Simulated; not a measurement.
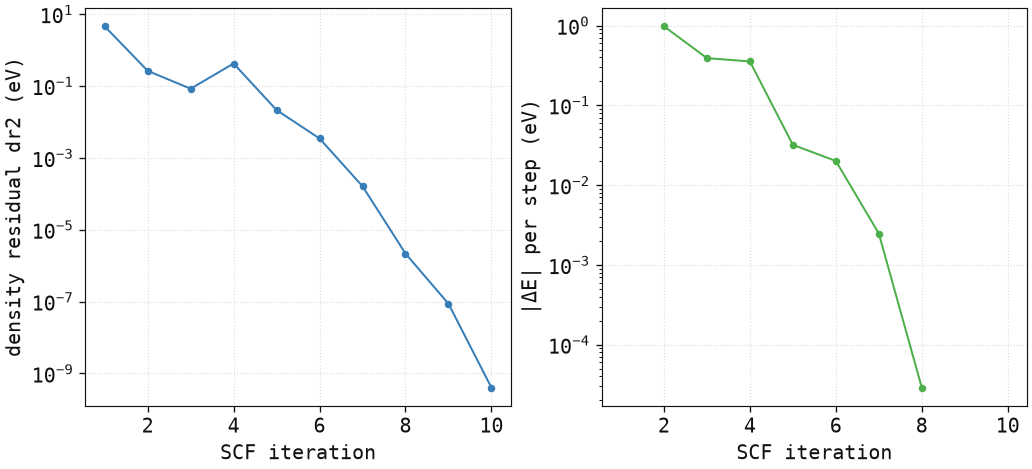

The plot shows the SCF iterations of a calculation: density residual dr2, step-to-step change of the Harris–Foulkes energy. Energy differences below 3 × 10⁻⁶ eV aren't drawn.

ZrS$_{2}$ (3 atoms in the cell), run with an electronic-structure code.

```
crystal:
  lattice:
    - [3.4847990789, 0.0, 0.0]
    - [-1.7423995395, 3.0179245294, 0.0]
    - [0.0, 0.0, 6.084]
  atoms:
    - { symbol: Zr, position: [0.0, 0.0, 0.0] }
    - { symbol: S, position: [0.3333333333, 0.6666666667, 0.2492] }
    - { symbol: S, position: [0.6666666667, 0.3333333333, 0.7508] }
basis:
  ecutwfc: 420
kpoints:
  mp_grid: { grid: [12, 12, 6] }
hamiltonian:
  xc: pbe
  dispersion: d3bj
  hubbard: { sites: [{ species: Zr, l: d, u_eff: 20.0 }] }
scf:
  occupations: { method: gaussian, width: 0.05 }
  max_iter: 75
output:
  forces: true
  eigenvalues: true
  stress: true
```

Command:
```bash
dft run input.yaml --threads 1 --pin off --max-ram 2560MiB --backend cpu --events-out ev --progress --plain --runs-dir out
```

### Was self-consistency reached?

It converged, after 10 iterations. The residual comes down, with one marked jump up, by a factor of about 5, at step 4.

### What is the residual at the start and at the end?

It starts near 5 and ends near 4 × 10⁻¹⁰ eV.

### Is anything amiss with this input?

The input holds a fault (an enormous or negative U). The SCF closed all the same, which doesn't make the results meaningful for the real system.

Time and hardware: the run behind this (3 atoms in its input) needed 26 s (wall time) on one thread of AMD EPYC (Zen 3), with a peak memory of 0.47 GiB. The host was shared, so the time is rough. The program was a development build.
